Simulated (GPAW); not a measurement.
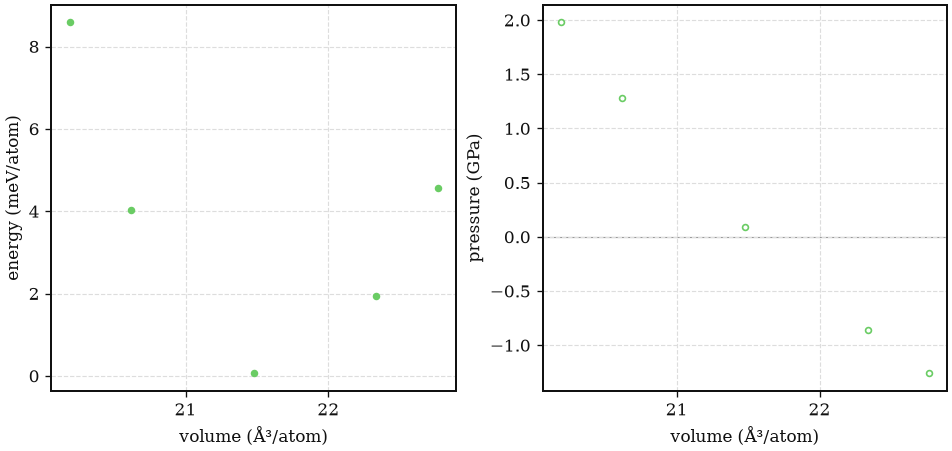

The picture above shows the energy and pressure against volume for NaCl, space group Pm-3m (No. 221).

Structure:
```xyz
2
Lattice="3.5022 0.0000 0.0000 0.0000 3.5022 0.0000 0.0000 0.0000 3.5022" Properties=species:S:1:pos:R:3 pbc="T T T"
Cl    1.7511    1.7511    1.7511
Na    0.0000    0.0000    0.0000
```

Calculation (GPAW 26.7.0): PAW DFT in plane waves, on a grid or in atomic orbitals, no spin polarisation; energies at scaled volumes of the given cell, shape and fractions fixed, counted from the fit's minimum, third-order Birch-Murnaghan fit. Level: PBE.

k mesh 6×6×6; occupations Fermi–Dirac; smearing width 0.05 eV; potentials SG15 ONCV 1.2; wave cutoff 1100 eV; program settings basis pw.

The points at volume 21.05 Å³/atom and 21.91 Å³/atom are left out of the plot. What values does the calculation give there?

| volume (Å³/atom) | energy (meV/atom) | pressure (GPa) |
| --- | --- | --- |
| 21.05 | 1.25 | 0.65 |
| 21.91 | 0.29 | −0.41 |

The PBE equation of state behind this (2 atoms in its input) needed 87 s on one thread of Arm Neoverse V2. The host was shared with other jobs.
